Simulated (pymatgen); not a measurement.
# TiSb₂: X-ray and neutron lines compared

TiSb₂, tetragonal, space group I4/mcm (No. 140), a = 6.660 Å and c = 5.818 Å. The two patterns below are simulations from the same structure, for Co Kα radiation (1.7903 Å) and neutrons of 2.41 Å (without magnetic scattering). The axis Q = 4π sin θ/λ doesn’t depend on the wavelength, so lines of the same planes stand at the same place.

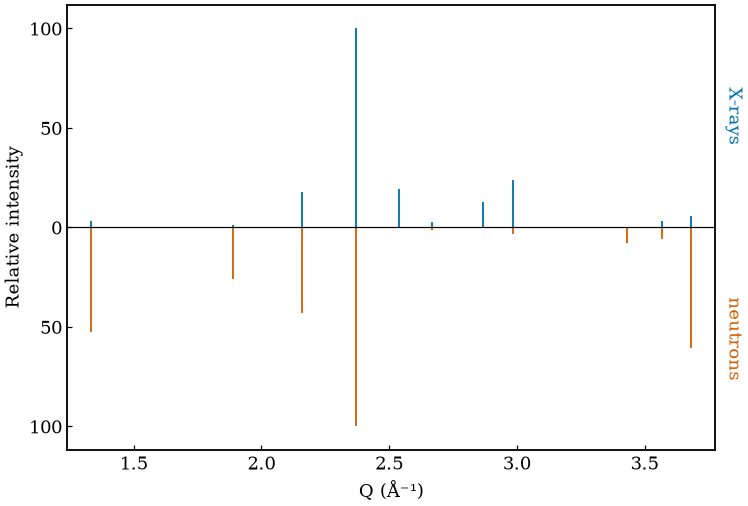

(211), at d = 2.651 Å, is the strongest line with both in the range shown. (312) goes from 6 % with X-rays to 61 % with neutrons. X-rays scatter from electrons, so Sb with 51 of them outweighs Ti with 22, and the atoms' scattering falls off towards high Q. Neutrons scatter from nuclei, without such a fall-off, and with scattering lengths that have nothing to do with the number of electrons: 5.6 fm for Sb and −3.4 fm for Ti. The negative sign of Ti means a phase opposite to that of the other nuclei. The X-ray pattern was computed with the atoms at rest, the neutron pattern with B factors of 0.7 to 0.9 Å². Both patterns are scaled to their strongest line in the range shown; lines under about 0.5 % are missing.

Measured cost of the runs behind these results (pymatgen, TiSb2), all on 1 thread of Arm Neoverse V1, shared host:

| run | wall time |
| --- | --- |
| X-ray powder pattern | 1.5 s |
| neutron powder pattern | 1.5 s |
